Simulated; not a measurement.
# Be3P4Os: what a guessed cell relaxes into, part 2 of 3

Where does this trial cell of Be3P4Os go when cell and atoms are let free?

DFT PBE, scalar-relativistic, plane waves, PAW.

## Step 3: Coarse relaxation

Contents of input.yaml:

```yaml
crystal:
  lattice:
    - [4.95537345, 0.0, 0.0]
    - [0.0, 4.95537345, 0.0]
    - [0.0, 0.0, 4.95537345]
  atoms:
    - { symbol: Be, position: [0.0, 0.0, 0.5] }
    - { symbol: Be, position: [0.0, 0.5, 0.0] }
    - { symbol: Be, position: [0.5, 0.0, 0.0] }
    - { symbol: P, position: [0.0, 0.0, 0.0] }
    - { symbol: P, position: [0.5, 0.5, 0.0] }
    - { symbol: P, position: [0.5, 0.0, 0.5] }
    - { symbol: P, position: [0.0, 0.5, 0.5] }
    - { symbol: Os, position: [0.5, 0.5, 0.5] }
basis:
  ecutwfc: 420
kpoints:
  mp_grid: { grid: [4, 4, 4] }
hamiltonian:
  xc: pbe
scf:
  occupations: { method: gaussian, width: 0.1 }
  lower_state_search: "off"
output:
  forces: true
  stress: true
  eigenvalues: true
relax:
  adjacent_minimum: "off"
  f_tol: 0.04
  max_steps: 70
  cell: { stress_tol: 0.4 }
```

Run with:

```bash
> dft run input.yaml --threads 1 --pin off --max-ram 2048MiB --backend cpu --events-out ev --progress --plain --runs-dir out
```

The program printed:

```text
Warning: RAYON_NUM_THREADS=1 ignored (pool sized by the plan → 1); use --threads N
Engine: dft, aarch64-unknown-linux-gnu
Pseudopotentials: kind: paw
Pseudopotential: Be, paw, valence charge 2, recommended cutoff 420 eV (normal), Be.paw
Pseudopotential: P, paw, valence charge 5, recommended cutoff 420 eV (normal), P.paw
Pseudopotential: Os, paw, valence charge 16, recommended cutoff 420 eV (normal), Os.paw
Functional definition: PBE
  parameter kappa = 0.804
  parameter beta = 0.06672455060314922
  exchange = pbe_x(kappa = kappa, mu = beta*pi^2/3)
  correlation = pbe_c(beta = beta)
Crystal: 8 atoms, lattice volume = 121.683 Å³
Basis set: ecut = 420 eV, 2373 PW (Γ), exchange–correlation on 72×72×72 points (8 copies of the dense FFT grid, shifted against one another)
Bands: 29, of which v1, the nominal top of the filled ones, is band 21 counted from 1 (20 counted from 0)
Symmetry: 48 space group operations
Space group: Pm-3m (ITA 221), of the structure as read, at distance tolerance 5.0e-5 Å
k-points: 10 of 64
Non-local potential: Be, projectors of the file, l = 0: 2, l = 1: 2, l = 2: 1
Non-local potential: P, projectors of the file, l = 0: 2, l = 1: 2, l = 2: 2
Non-local potential: Os, projectors of the file, l = 0: 3, l = 1: 2, l = 2: 2, l = 3: 1
PAW form: soft (Blöchl's): semilocal exchange-correlation on the pseudo side does not see the compensation charge
PAW one-centre angular grid: Be, 110 points (default); XC on 64 Gauss nodes
PAW one-centre angular grid: P, 110 points (default); XC on 64 Gauss nodes
PAW one-centre angular grid: Os, 590 points (default); XC on 64 Gauss nodes
Initial density: superposition of atomic densities (neutral atoms: chi_scale 0, normalization atom), corrected by the library's trained network
Initial wavefunctions: pseudopotential atomic-orbital guess
Functional: x = pbe(κ = 0.804, μ = 0.2195149727645171), c = pbe(β = 0.06672455060314922)
SCF iter   1: F=—  HF=-14682.567139 eV  |F-HF|=—  |Δ(HF+E_count)|=         —  Δρ=9.93e-3  dr2=1.48e-1  ethr=1.77e-3  ⟨swp⟩=10.3  Hψ=1758  notcnv=0  defer=1
preconditioner: auto → Kerker (q_TF=auto, 2.285 Å⁻¹)  [metal: Δε(μ)=0.038 eV  Ē_g=7.177 eV  σ=0.100 eV  W_gap=0.21  n_scr=26 (ndim 8)  ℏωp=19.6 eV  f_vac=0.000  D(μ)=5.96/eV (n_scr^D=56)]
SCF iter   2: F=—  HF=-14682.554738 eV  |F-HF|=—  |Δ(HF+E_count)|=   1.24e-2  Δρ=5.54e-3  dr2=4.54e-2  ethr=3.53e-4  ⟨swp⟩=1.0  Hψ=370  notcnv=0  defer=2
SCF iter   3: F=—  HF=-14682.548382 eV  |F-HF|=—  |Δ(HF+E_count)|=   6.36e-3  Δρ=5.23e-4  dr2=8.43e-4  ethr=1.08e-4  ⟨swp⟩=1.9  Hψ=302  notcnv=0  defer=2
SCF iter   4: F=—  HF=-14682.548363 eV  |F-HF|=—  |Δ(HF+E_count)|=   1.87e-5  Δρ=1.64e-4  dr2=3.24e-5  ethr=2.01e-6  ⟨swp⟩=1.9  Hψ=376  notcnv=0  defer=2
SCF iter   5: F=—  HF=-14682.548216 eV  |F-HF|=—  |Δ(HF+E_count)|=   1.47e-4  Δρ=4.19e-5  dr2=3.35e-6  ethr=7.72e-8  ⟨swp⟩=2.7  Hψ=443  notcnv=0  defer=2
SCF iter   6: F=—  HF=-14682.548216 eV  |F-HF|=—  |Δ(HF+E_count)|=   6.96e-8  Δρ=7.90e-6  dr2=2.19e-7  ethr=7.98e-9  ⟨swp⟩=1.2  Hψ=292  notcnv=0  defer=2
SCF iter   7: F=-14682.548216 eV  HF=-14682.548216 eV  |F-HF|=5.68e-9  |Δ(HF+E_count)|=   1.35e-8  Δρ=1.54e-6  dr2=7.30e-9  ethr=2.38e-10  ⟨swp⟩=9.7  Hψ=1320  notcnv=0
SCF 1 converged in 7 iterations: F = -14682.548216 eV  dr2 = 7.30e-9
relax step   1: F+E_penalty+E_count = -14682.54821563 eV  Δ(F+E_penalty+E_count) = +0.000e0 eV  max|allowed force component| = 5.836e-29 eV/Å  Δτ_max = 0.0000 Å  P = -13.361 GPa  Ω = 121.683 Å³  (7 SCF iters, dr2 threshold 1.00e-7 eV, accepted)
Crystal: 8 atoms, lattice volume = 104.502 Å³
Basis set: ecut = 420 eV, 2007 PW (Γ), exchange–correlation on 72×72×72 points (8 copies of the dense FFT grid, shifted against one another)
Initial density: handed on by an earlier stage of this run
Initial wavefunctions: those handed on with the density
iter 1 solved again at ethr=1.51e-4 eV; its pass at ethr=3.10e-3 eV (dr2=6.36e-2 eV) is discarded
SCF iter   1: F=—  HF=-14683.234133 eV  |F-HF|=—  |Δ(HF+E_count)|=         —  Δρ=6.63e-3  dr2=6.48e-2  ethr=1.51e-4  ⟨swp⟩=1.2  Hψ=1723  notcnv=0
preconditioner: auto → Kerker (q_TF=auto, 2.344 Å⁻¹)  [metal: Δε(μ)=0.089 eV  Ē_g=7.933 eV  σ=0.100 eV  W_gap=0.42  n_scr=26 (ndim 8)  ℏωp=21.2 eV  f_vac=0.000  D(μ)=5.22/eV (n_scr^D=56)]
SCF iter   2: F=—  HF=-14683.221205 eV  |F-HF|=—  |Δ(HF+E_count)|=   1.29e-2  Δρ=3.99e-3  dr2=2.27e-2  ethr=1.51e-4  ⟨swp⟩=1.0  Hψ=290  notcnv=0
preconditioner: auto → Resta (q_TF=auto, 2.344 Å⁻¹)  ε∞=8.1  [insulator: Δε(μ)=0.104 eV  Ē_g=7.943 eV  σ=0.100 eV  W_gap=0.50  n_scr=26 (ndim 8)  ℏωp=21.2 eV  f_vac=0.000  D(μ)=5.15/eV (n_scr^D=56)  ε∞_Penn≈8.1]
SCF iter   3: F=—  HF=-14683.216094 eV  |F-HF|=—  |Δ(HF+E_count)|=   5.11e-3  Δρ=5.71e-4  dr2=4.20e-4  ethr=5.40e-5  ⟨swp⟩=2.4  Hψ=435  notcnv=0
SCF iter   4: F=—  HF=-14683.215951 eV  |F-HF|=—  |Δ(HF+E_count)|=   1.43e-4  Δρ=9.05e-5  dr2=7.76e-6  ethr=1.00e-6  ⟨swp⟩=2.3  Hψ=454  notcnv=0
iter 5 did not close the SCF: its close was put off for the readings that it lacked (scf_convergence_deferred on its scf_iter line)
SCF iter   5: F=-14683.215951 eV  HF=-14683.215952 eV  |F-HF|=1.92e-7  |Δ(HF+E_count)|=   5.10e-7  Δρ=1.33e-5  dr2=3.19e-7  ethr=1.85e-8  ⟨swp⟩=2.0  Hψ=463  notcnv=0
SCF iter   6: F=-14683.215951 eV  HF=-14683.215952 eV  |F-HF|=1.49e-9  |Δ(HF+E_count)|=   3.94e-9  Δρ=1.86e-6  dr2=5.16e-9  ethr=7.60e-10  ⟨swp⟩=3.6  Hψ=1209  notcnv=0
SCF 2 converged in 6 iterations: F = -14683.215951 eV  dr2 = 5.16e-9
relax step   2: F+E_penalty+E_count = -14683.21595150 eV  Δ(F+E_penalty+E_count) = -6.677e-1 eV  max|allowed force component| = 1.835e-29 eV/Å  Δτ_max = 0.0000 Å  P = +3.274 GPa  Ω = 104.502 Å³  energy of the carried Pulay correction = +3.365e-3 eV  (6 SCF iters, dr2 threshold 8.00e-7 eV, accepted)
Crystal: 8 atoms, lattice volume = 107.488 Å³
Basis set: ecut = 420 eV, 2103 PW (Γ), exchange–correlation on 72×72×72 points (8 copies of the dense FFT grid, shifted against one another)
iter 1 solved again at ethr=5.15e-6 eV; its pass at ethr=3.10e-3 eV (dr2=2.16e-3 eV) is discarded
SCF iter   1: F=—  HF=-14683.239170 eV  |F-HF|=—  |Δ(HF+E_count)|=         —  Δρ=1.29e-3  dr2=2.47e-3  ethr=5.15e-6  ⟨swp⟩=1.8  Hψ=1606  notcnv=0
preconditioner: auto → Resta (q_TF=auto, 2.333 Å⁻¹)  ε∞=8.2  [insulator: Δε(μ)=0.123 eV  Ē_g=7.810 eV  σ=0.100 eV  W_gap=0.60  n_scr=26 (ndim 8)  ℏωp=20.9 eV  f_vac=0.000  D(μ)=5.30/eV (n_scr^D=56)  ε∞_Penn≈8.2]
SCF iter   2: F=—  HF=-14683.238683 eV  |F-HF|=—  |Δ(HF+E_count)|=   4.87e-4  Δρ=7.55e-4  dr2=8.09e-4  ethr=5.15e-6  ⟨swp⟩=1.0  Hψ=290  notcnv=0
SCF iter   3: F=—  HF=-14683.238514 eV  |F-HF|=—  |Δ(HF+E_count)|=   1.68e-4  Δρ=1.01e-4  dr2=1.25e-5  ethr=1.93e-6  ⟨swp⟩=2.3  Hψ=433  notcnv=0
SCF iter   4: F=—  HF=-14683.238408 eV  |F-HF|=—  |Δ(HF+E_count)|=   1.07e-4  Δρ=1.74e-5  dr2=3.27e-7  ethr=1.90e-9  ⟨swp⟩=5.3  Hψ=1395  notcnv=0
iter 5 did not close the SCF: its close was put off for the readings that it lacked (scf_convergence_deferred on its scf_iter line)
SCF iter   5: F=-14683.238408 eV  HF=-14683.238408 eV  |F-HF|=4.19e-9  |Δ(HF+E_count)|=   7.06e-8  Δρ=2.43e-6  dr2=8.69e-9  ethr=7.79e-10  ⟨swp⟩=2.9  Hψ=490  notcnv=0
SCF iter   6: F=-14683.238408 eV  HF=-14683.238408 eV  |F-HF|=4.91e-11  |Δ(HF+E_count)|=  7.97e-10  Δρ=3.48e-7  dr2=8.59e-11  ethr=2.07e-11  ⟨swp⟩=1.2  Hψ=761  notcnv=0
SCF 3 converged in 6 iterations: F = -14683.238408 eV  dr2 = 8.59e-11
relax step   3: F+E_penalty+E_count = -14683.23840776 eV  Δ(F+E_penalty+E_count) = -2.246e-2 eV  max|allowed force component| = 8.091e-29 eV/Å  Δτ_max = 0.0000 Å  P = -0.700 GPa  Ω = 107.488 Å³  energy of the carried Pulay correction = +2.744e-3 eV  (6 SCF iters, dr2 threshold 8.00e-7 eV, accepted)
Crystal: 8 atoms, lattice volume = 106.949 Å³
iter 1 solved again at ethr=1.70e-7 eV; its pass at ethr=3.10e-3 eV (dr2=7.16e-5 eV) is discarded
SCF iter   1: F=—  HF=-14683.239879 eV  |F-HF|=—  |Δ(HF+E_count)|=         —  Δρ=2.28e-4  dr2=7.79e-5  ethr=1.70e-7  ⟨swp⟩=2.0  Hψ=1549  notcnv=0
preconditioner: auto → Resta (q_TF=auto, 2.335 Å⁻¹)  ε∞=8.1  [insulator: Δε(μ)=0.123 eV  Ē_g=7.831 eV  σ=0.100 eV  W_gap=0.60  n_scr=26 (ndim 8)  ℏωp=20.9 eV  f_vac=0.000  D(μ)=5.29/eV (n_scr^D=56)  ε∞_Penn≈8.1]
SCF iter   2: F=—  HF=-14683.239749 eV  |F-HF|=—  |Δ(HF+E_count)|=   1.30e-4  Δρ=1.32e-4  dr2=2.44e-5  ethr=1.70e-7  ⟨swp⟩=1.0  Hψ=290  notcnv=0
iter 3 did not close the SCF: its close was put off for the readings that it lacked (scf_convergence_deferred on its scf_iter line)
SCF iter   3: F=-14683.239743 eV  HF=-14683.239743 eV  |F-HF|=3.48e-8  |Δ(HF+E_count)|=   5.35e-6  Δρ=1.95e-5  dr2=4.85e-7  ethr=5.82e-8  ⟨swp⟩=2.4  Hψ=438  notcnv=0
iter 4 did not close the SCF: its close was put off for the readings that it lacked (scf_convergence_deferred on its scf_iter line)
SCF iter   4: F=-14683.239743 eV  HF=-14683.239743 eV  |F-HF|=5.12e-9  |Δ(HF+E_count)|=   4.10e-9  Δρ=3.52e-6  dr2=1.54e-8  ethr=1.16e-9  ⟨swp⟩=2.2  Hψ=437  notcnv=0
iter 5 did not close the SCF: its close was put off for the readings that it lacked (scf_convergence_deferred on its scf_iter line)
SCF iter   5: F=-14683.239743 eV  HF=-14683.239743 eV  |F-HF|=1.22e-10  |Δ(HF+E_count)|=  8.00e-10  Δρ=4.77e-7  dr2=3.08e-10  ethr=3.66e-11  ⟨swp⟩=2.5  Hψ=455  notcnv=0
SCF iter   6: F=-14683.239743 eV  HF=-14683.239743 eV  |F-HF|=1.82e-12  |Δ(HF+E_count)|=  1.82e-12  Δρ=6.87e-8  dr2=3.70e-12  ethr=1.00e-12  ⟨swp⟩=2.1  Hψ=1010  notcnv=0
SCF 4 converged in 6 iterations: F = -14683.239743 eV  dr2 = 3.70e-12
relax step   4: F+E_penalty+E_count = -14683.23974346 eV  Δ(F+E_penalty+E_count) = -1.336e-3 eV  max|allowed force component| = 2.980e-29 eV/Å  Δτ_max = 0.0000 Å  P = -0.026 GPa  Ω = 106.949 Å³  energy of the carried Pulay correction = +2.855e-3 eV  (6 SCF iters, dr2 threshold 8.00e-7 eV, accepted)
Basis set: ecut = 420 eV, 2103 PW (Γ), exchange–correlation on 64×64×64 points (8 copies of the dense FFT grid, shifted against one another)
Initial wavefunctions: pseudopotential atomic-orbital guess (no wavefunctions were taken with the density)
iter 1 solved again at ethr=9.91e-7 eV; its pass at ethr=3.10e-3 eV (dr2=4.16e-4 eV) is discarded
SCF iter   1: F=—  HF=-14683.237295 eV  |F-HF|=—  |Δ(HF+E_count)|=         —  Δρ=1.67e-4  dr2=4.25e-6  ethr=9.91e-7  ⟨swp⟩=3.2  Hψ=2349  notcnv=0
preconditioner: auto → Resta (q_TF=auto, 2.335 Å⁻¹)  ε∞=8.1  [insulator: Δε(μ)=0.124 eV  Ē_g=7.832 eV  σ=0.100 eV  W_gap=0.60  n_scr=26 (ndim 8)  ℏωp=20.9 eV  f_vac=0.000  D(μ)=5.29/eV (n_scr^D=56)  ε∞_Penn≈8.1]
SCF iter   2: F=—  HF=-14683.237513 eV  |F-HF|=—  |Δ(HF+E_count)|=   2.18e-4  Δρ=8.63e-5  dr2=1.05e-6  ethr=1.01e-8  ⟨swp⟩=2.1  Hψ=495  notcnv=0
SCF iter   3: F=—  HF=-14683.237514 eV  |F-HF|=—  |Δ(HF+E_count)|=   1.30e-6  Δρ=4.64e-6  dr2=1.88e-8  ethr=2.50e-9  ⟨swp⟩=2.4  Hψ=482  notcnv=0
iter 4 did not close the SCF: its close was put off for the readings that it lacked (scf_convergence_deferred on its scf_iter line)
SCF iter   4: F=-14683.237514 eV  HF=-14683.237514 eV  |F-HF|=2.94e-9  |Δ(HF+E_count)|=   4.30e-9  Δρ=1.65e-6  dr2=4.10e-9  ethr=4.47e-11  ⟨swp⟩=1.1  Hψ=291  notcnv=0
iter 5 did not close the SCF: its close was put off for the readings that it lacked (scf_convergence_deferred on its scf_iter line)
SCF iter   5: F=-14683.237514 eV  HF=-14683.237514 eV  |F-HF|=7.28e-12  |Δ(HF+E_count)|=  6.73e-11  Δρ=8.83e-8  dr2=3.82e-12  ethr=9.77e-12  ⟨swp⟩=1.4  Hψ=296  notcnv=0
SCF iter   6: F=-14683.237514 eV  HF=-14683.237514 eV  |F-HF|=9.09e-12  |Δ(HF+E_count)|=  1.82e-12  Δρ=1.38e-8  dr2=1.63e-13  ethr=1.00e-12  ⟨swp⟩=3.4  Hψ=963  notcnv=0
SCF 5 converged in 6 iterations: F = -14683.237514 eV  dr2 = 1.63e-13
relax step   5: F+E_penalty+E_count = -14683.23751387 eV  Δ(F+E_penalty+E_count) = +2.230e-3 eV  max|allowed force component| = 1.500e-29 eV/Å  Δτ_max = 0.0000 Å  P = -0.036 GPa  Ω = 106.949 Å³  stress off target by 3.58e-2 GPa  SCF on the basis re-selected at this cell (its energy is not comparable with the rows above)  (6 SCF iters)
basis re-selected at this cell: Δ(F+E_penalty+E_count) = +2.230e-3 eV, ΔP = -0.010 GPa vs the last step (what re-selecting the basis moved, of the pressure what is left beyond the Pulay correction that the steps carried, after the strain that the cell walked since its last selection, with what the two solves' SCF thresholds leave and, on support functions, any second-order correction that the steps lacked; it is no measure of the basis error at this ecutwfc). The dense FFT grid was sized anew with the basis: this SCF ran on 32×32×32 points, the steps before it on 36×36×36, so part of this shift can come from that change (see relax.cell in the input reference). This SCF's stress stands 3.58e-2 GPa from its target on what of the cell is left free (relax.cell.stress_tol is 4.00e-1 GPa) and its largest allowed force component is 1.50e-29 eV/Å (relax.f_tol is 4.00e-2 eV/Å): within both
SCF converged after 6 iterations
Free energy (F): -14683.237514 eV
Harris-Foulkes:  -14683.237514 eV  (|F-HF|=9.09e-12)
Internal energy: -14683.211072 eV  (E = F + TS)
E sigma→0 (E₀):  -14683.224293 eV
Entropy (-TS):   -0.026442 eV (-3.305 meV/atom)
Fermi energy:    10.636244 eV
--- Per-component energies (eV) ---
  E_band       = -179.682659
  E_kinetic    = 903.465062
  E_local      = -2185.630668  (includes V_loc(G=0)·N_el)
  E_nonlocal   = 146.633008
  E_hartree    = 894.156478
  E_xc         = -570.615629
  E_vxc        = -588.088365  (∫ρ·V_xc dr)
  E_paw        = -11467.924509  (= ΣΔE_a)
  E_vpaw       = -244.374607  (= ΣTr[D̂ρ^β])
  E_aug_tail   = -0.000043  (compensation charges beyond the density's cutoff)
  E_ewald      = -2403.294771
  E_smearing   = -0.026442  (= −TS)
  E_closure    = 0.000000  (closes the sum)
  Σ components = -14683.237514   (vs F -14683.237514, Δ=0.00e0)
--- Forces (eV/Å), atoms counted from 1 ---
  atom   1  Be     0.00000000     0.00000000    -0.00000000
  atom   2  Be     0.00000000    -0.00000000     0.00000000
  atom   3  Be     0.00000000     0.00000000     0.00000000
  atom   4  P     -0.00000000    -0.00000000     0.00000000
  atom   5  P     -0.00000000    -0.00000000    -0.00000000
  atom   6  P     -0.00000000    -0.00000000     0.00000000
  atom   7  P      0.00000000     0.00000000    -0.00000000
  atom   8  Os     0.00000000    -0.00000000     0.00000000
  max |Σ_I F_I| component: 1.49e-29 eV/Å
--- Stress (GPa, compression-positive) ---
       -0.035804      -0.000000       0.000000
       -0.000000      -0.035804      -0.000000
        0.000000      -0.000000      -0.035804
  P = ⅓ Tr σ = -0.0358 GPa (-0.358 kbar)
--- Band table (eV; the first three rows and the last of 10) ---
  k-point 0: bands = ["-75.5040", "-35.0246", "-35.0246", "-35.0246", "-3.2147", "0.0328", "0.0328", "1.1990", "4.3431", "4.3431", "4.3431", "7.8206", "7.8206", "7.8206", "7.8428", "7.8428", "7.8428", "8.6485", "8.6485", "8.6485", "9.5059", "9.5059", "11.4634", "11.4634", "11.4634", "11.9629", "11.9629", "12.2907", "15.6955"]
  k-point 1: bands = ["-75.5039", "-35.0255", "-35.0245", "-35.0245", "-2.8580", "-0.4710", "0.0647", "1.0695", "4.5533", "4.5533", "5.0403", "6.5761", "6.5761", "7.1652", "7.2191", "7.8550", "8.4664", "8.4664", "9.1604", "9.1604", "9.3197", "9.9429", "11.1419", "11.1419", "11.3390", "12.5190", "13.0472", "14.6674", "15.5422"]
  k-point 2: bands = ["-75.5039", "-35.0265", "-35.0245", "-35.0245", "-2.0835", "-1.5490", "0.0975", "1.3994", "4.7566", "4.8895", "4.8895", "5.9049", "5.9049", "6.7232", "7.4197", "7.8904", "8.2722", "8.2722", "8.4763", "9.7605", "9.7605", "10.1145", "10.9937", "10.9937", "12.5717", "13.2957", "13.5857", "15.3839", "15.6246"]
  k-point 9: bands = ["-75.5038", "-35.0264", "-35.0264", "-35.0264", "-0.1629", "-0.1629", "-0.1629", "-0.0334", "3.1150", "3.1150", "3.1150", "3.1821", "5.2896", "5.2896", "8.9339", "8.9339", "8.9339", "11.1428", "11.1428", "11.1428", "12.6600", "12.6600", "12.6600", "13.5547", "13.5547", "13.5547", "13.8072", "13.8072", "14.4319"]
--- Relaxed structure (4 steps of the walk, 4 accepted, 1 SCFs on fresh bases) ---
  F+E_penalty+E_count = -14683.23751387 eV   max|allowed force component| = 1.500e-29 eV/Å   (the final SCF, on the basis selected at the relaxed cell)
  cell:  # Å, volume = 106.9493 Å³
    - [4.746710042387063, -7.703719777548943e-34, 1.5407439555097887e-33]
    - [2.5679065925163148e-34, 4.746710042387064, 0.0]
    - [1.5407439555097887e-33, 0.0, 4.746710042387063]
  atoms:
    - { symbol: Be, position: [-2.292163015375067e-46, 1.4774339750083906e-47, 0.49999999999999994] }
    - { symbol: Be, position: [-2.0961424515369054e-46, 0.5, -4.6946500140453534e-48] }
    - { symbol: Be, position: [0.49999999999999994, -3.2607729463124787e-48, -3.2286997697913723e-48] }
    - { symbol: P, position: [-9.519323423087551e-47, -1.3853820139486778e-47, -1.1322391210344677e-47] }
    - { symbol: P, position: [0.49999999999999994, 0.5, -6.906424010878234e-48] }
    - { symbol: P, position: [0.49999999999999994, -3.346301417035429e-48, 0.49999999999999994] }
    - { symbol: P, position: [-1.2906246232093194e-46, 0.5, 0.49999999999999994] }
    - { symbol: Os, position: [0.49999999999999994, 0.5, 0.49999999999999994] }
```

Run time: 11 s. Hardware: 1 thread of Arm Neoverse V2, shared host; peak memory 0.37 GiB.

Relaxation path:

| step | energy from step 1 (eV/cell) | largest force component (eV/Å) | pressure (GPa) | volume (Å³) |
| --- | --- | --- | --- | --- |
| 1 | 0.0000 | 0.0000 | -13.36 | 121.68 |
| 2 | -0.6677 | 0.0000 | 3.27 | 104.50 |
| 3 | -0.6902 | 0.0000 | -0.70 | 107.49 |
| 4 | -0.6915 | 0.0000 | -0.03 | 106.95 |
| 5 | -0.6893 | 0.0000 | -0.04 | 106.95 |

Step 1 is the start. Step 5 repeats the geometry before it on a plane-wave basis chosen anew for that cell, so its energy need not be comparable with the rows above.

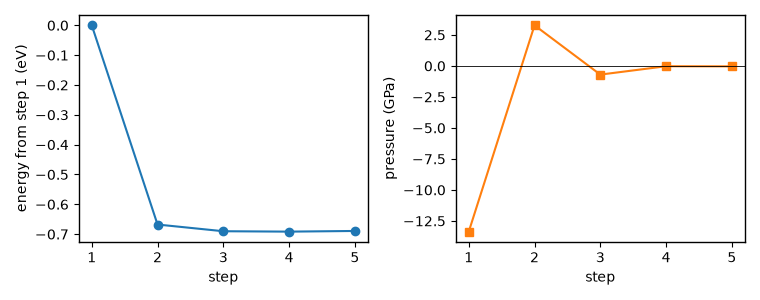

Energy and pressure along the relaxation.

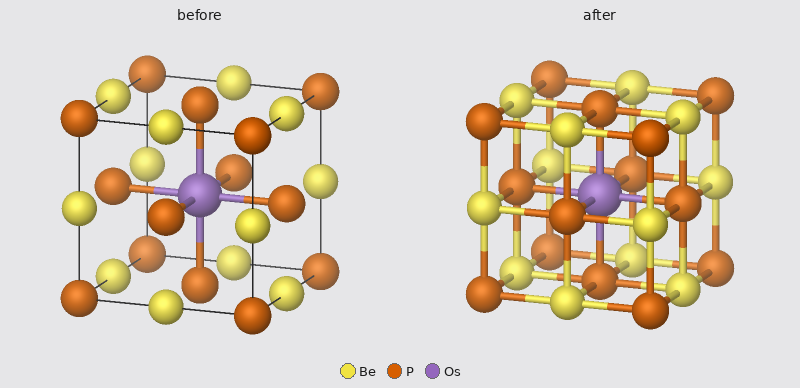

The structure before (left) and after (right) the relaxation, drawn at the same scale.

|  | before | after | change |
| --- | --- | --- | --- |
| a (Å) | 4.955 | 4.747 | -4.2 % |
| b (Å) | 4.955 | 4.747 | -4.2 % |
| c (Å) | 4.955 | 4.747 | -4.2 % |
| volume (Å³/atom) | 15.21 | 13.37 | -12.1 % |
| shortest distance (Å) | 2.478 | 2.373 | -4.2 % |
| space group (0.01 Å) | Pm-3m | Pm-3m | same |

The run keeps the 48 symmetry operations of the start, so it could not have lowered the symmetry.

## Step 4: Spin check on a coarse mesh

input.yaml: that of step 3 with these lines changed.

```diff
@@ -2,5 +2,5 @@
   lattice:
-    - [4.95537345, 0.0, 0.0]
-    - [0.0, 4.95537345, 0.0]
-    - [0.0, 0.0, 4.95537345]
+    - [4.7467100424, 0.0, 0.0]
+    - [0.0, 4.7467100424, 0.0]
+    - [0.0, 0.0, 4.7467100424]
   atoms:
@@ -13,3 +13,3 @@
     - { symbol: P, position: [0.0, 0.5, 0.5] }
-    - { symbol: Os, position: [0.5, 0.5, 0.5] }
+    - { symbol: Os, position: [0.5, 0.5, 0.5], spin: 1.0 }
 basis:
@@ -27,6 +27,4 @@
   eigenvalues: true
-relax:
-  adjacent_minimum: "off"
-  f_tol: 0.04
-  max_steps: 70
-  cell: { stress_tol: 0.4 }
+  populations: true
+magnetization:
+  spin_polarized: true
```

Run with:

```bash
> dft run input.yaml --threads 1 --pin off --max-ram 2048MiB --backend cpu --events-out ev --progress --plain --runs-dir out
```

The program printed, cut to the lines that bear on the results:

```text
[...]
SCF converged after 16 iterations
Magnetization: 0.0000 μB (21.0000 up, 21.0000 down)
Absolute magnetization: 0.0000 μB (∫|ρ↑−ρ↓|, with the PAW one-centre terms)
Spin contamination: 0.0000 ħ² per cell (⟨S²⟩ above its minimum at these occupations)
[...]
Free energy (F): -14683.237514 eV
[...]
E sigma→0 (E₀):  -14683.224293 eV
Entropy (-TS):   -0.026442 eV (-3.305 meV/atom)
Fermi energy:    10.636244 eV
[...]
  P = ⅓ Tr σ = -0.0358 GPa (-0.358 kbar)
--- Band table (eV; the first three rows and the last of 20) ---
[...]
--- Löwdin populations: 8 sites ---
  site symbol       q [e]    m [muB]
     0     Be      0.6793     0.0000
     1     Be      0.6793     0.0000
     2     Be      0.6793     0.0000
     3      P      6.0351    -0.0000
     4      P      5.6902     0.0000
     5      P      5.6902     0.0000
     6      P      5.6902     0.0000
     7     Os     15.6569     0.0000
  spilling = 0.028564 (of n_electrons = 42.000000)
```

Run time: 6.6 s. Hardware: 1 thread of Arm Neoverse V2, shared host; peak memory 0.37 GiB.

Per atom:

```
atom  Löwdin electrons
 Be1              0.68
 Be2              0.68
 Be3              0.68
  P4              6.04
  P5              5.69
  P6              5.69
  P7              5.69
 Os8             15.66
```

The Löwdin counts miss 1.20 of the 42 electrons, which the atomic orbitals do not span, so they are no charges.

The same cell is solved with trial moments on Os. The largest site moment that stays is 0.00 μB and the cell's total 0.00 μB. The workflow keeps spin only above 0.25 μB on a site, so the next run goes without spin.

[end of part 2 of 3]
